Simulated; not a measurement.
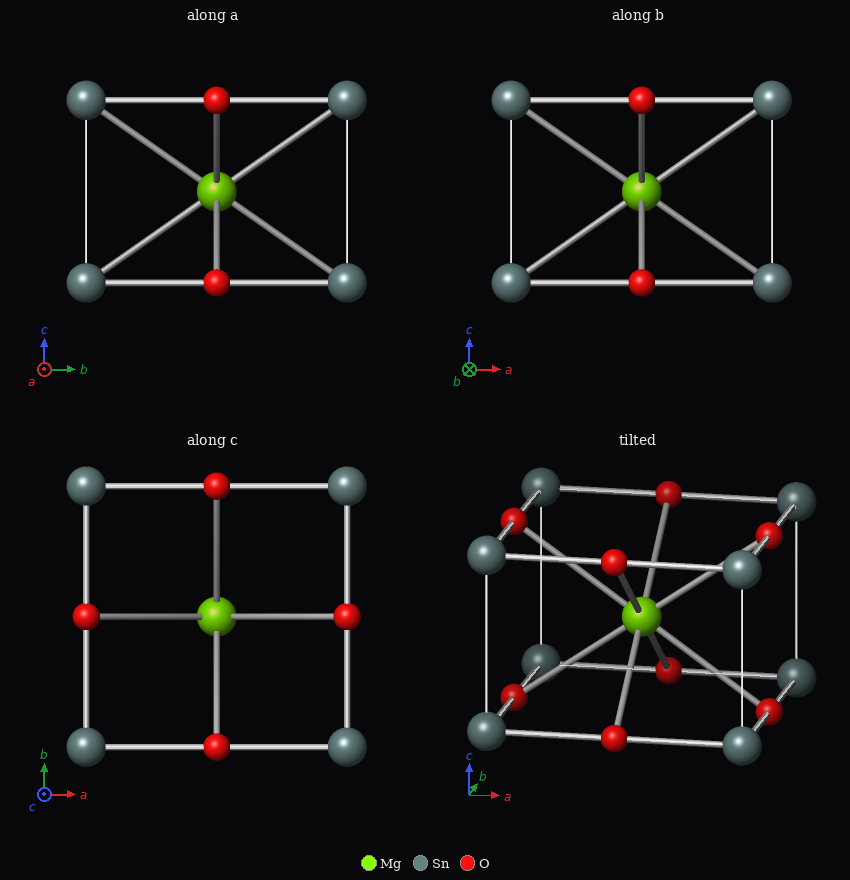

Structure drawing (ball-and-stick), viewed along the a axis, along the b axis, along the c axis and slightly off an axis. The wireframe shows the conventional unit cell.

Lattice parameters: a = 4.2921 Å, b = 4.2921 Å, c = 3.0039 Å, α = 90.000°, β = 90.000°, γ = 90.000°.

Question: Turn the picture into a CIF with its space group and independent sites.

Answer:
```cif
data_structure
_symmetry_space_group_name_H-M 'P 4/m m m'
_symmetry_Int_Tables_number 123
_cell_length_a 4.2921
_cell_length_b 4.2921
_cell_length_c 3.0039
_cell_angle_alpha 90.000
_cell_angle_beta 90.000
_cell_angle_gamma 90.000
_cell_volume 55.34
loop_
_atom_site_label
_atom_site_type_symbol
_atom_site_symmetry_multiplicity
_atom_site_Wyckoff_symbol
_atom_site_fract_x
_atom_site_fract_y
_atom_site_fract_z
_atom_site_occupancy
Mg1 Mg 1 d 0.5000 0.5000 0.5000 1
Sn1 Sn 1 a 0.0000 0.0000 0.0000 1
O1 O 2 f 0.5000 0.0000 0.0000 1
```

The model was built from a structure type filled with these elements by a generator (whether the compound takes this form wasn't checked). Earlier steps of the study may have refined or changed the cell and positions. It went into a calculation with the program.

The PBE single point behind this (8 atoms in its input) took 8.8 s of wall time on one thread of Intel Xeon 6975P-C (Granite Rapids), with a peak memory of 0.55 GiB. The command was `dft run input.yaml --threads 1 --pin off --max-ram 2560MiB --backend cpu --events-out ev --progress --plain --runs-dir out`. The host was shared, and the program was a development build.
